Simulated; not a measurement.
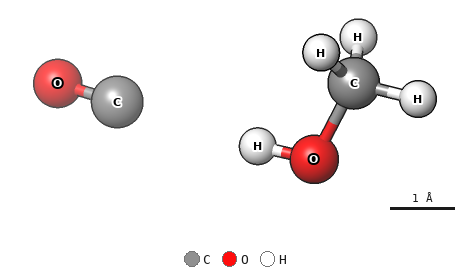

*The structure as given in the input (ball-and-stick view, seen at a tilt).*

Bond lengths as drawn: C–H 1.09 to 1.10 Å, C–O 1.12 to 1.41 Å and H–O 0.96 Å.

# C2H4O2: single-point calculation

System: C2H4O2, SMILES CO.[C-]#[O+].
Method: RKS B3LYP-D4/def2-TZVPPD.

The geometry: rigid move from PBE0-D4/def2-TZVP.

**What the program printed**
```
Functional definition: B3LYP
  name "B3LYP"
  cite "Stephens, Devlin, Chabalowski & Frisch, J. Phys. Chem. 98, 11623 (1994) doi:10.1021/j100096a001"
  cite "Becke, Phys. Rev. A 38, 3098 (1988) doi:10.1103/PhysRevA.38.3098"
  cite "Lee, Yang & Parr, Phys. Rev. B 37, 785 (1988) doi:10.1103/PhysRevB.37.785"
  cite "Vosko, Wilk & Nusair, Can. J. Phys. 58, 1200 (1980) doi:10.1139/p80-159"
  parameter a0 = 0.2
  parameter ax = 0.72
  parameter ac = 0.81
  exchange = (1 - a0 - ax)*slater_x + ax*b88_x + a0*exact_x
  correlation = (1 - ac)*vwn_rpa_c + ac*lyp_c
952 factors; their error is unknown
mean field evaluation 1: about -6227.8462 eV, gradient 6.5e1 eV
mean field evaluation 2: about -6213.3529 eV, gradient 1.1e2 eV
mean field evaluation 4: about -6235.2679 eV, gradient 7.3e0 eV
mean field evaluation 8: about -6235.3588 eV, gradient 5.0e-1 eV
mean field -6235.35906582 eV, -229.1452191907 hartree, gradient 4.7e-5 eV, S^2 0.000000; 0 other end points of the search recorded, 0 dependent functions left out
reference -6235.35936645 eV, -229.1452302385 hartree; 16, 16 occupied and 206, 206 virtual orbitals, 952 factors
Total energy: -6235.46444596 eV, -229.1490918396 hartree
```

The run was set up as follows.

**Input file**
```yaml
crystal:
  periodic: [false, false, false]
  atoms:
    - {symbol: C, position_ang: [-0.010958, -0.194866, -1.313882]}
    - {symbol: O, position_ang: [-0.389901, -1.063935, -0.275299]}
    - {symbol: H, position_ang: [-0.280816, -0.675636, -2.255170]}
    - {symbol: H, position_ang: [1.070149, -0.004604, -1.328669]}
    - {symbol: H, position_ang: [-0.532756, 0.769912, -1.265538]}
    - {symbol: H, position_ang: [-0.168948, -0.646772, 0.562331]}
    - {symbol: C, position_ang: [0.140933, 0.692017, 2.726761]}
    - {symbol: O, position_ang: [0.200249, 1.286443, 3.675853]}
basis:
  gaussian: {orbitals: "def2-TZVPPD.json"}
hamiltonian: {xc: {name: B3LYP}, dispersion: d4}
```

Command:
```bash
dft run in.yaml --threads 4 --pin off --events-out ev --progress --plain --max-ram 9574MiB
```

**Summary**

```json
{"quantity": "outcome", "value": "converged"}
{"quantity": "total energy", "value": "−6235.4644 eV"}
{"quantity": "mean-field energy", "value": "−6235.3594 eV"}
{"quantity": "dispersion energy", "value": "−0.1051 eV"}
{"quantity": "SCF solution under orbital rotations", "value": "stable"}
{"quantity": "hardware", "value": "4 threads of Intel Xeon, 15 GiB of memory available, shared host"}
{"quantity": "wall time", "value": "2.1 s (CPU time 6.8 s)"}
{"quantity": "peak memory", "value": "0.43 GiB"}
```
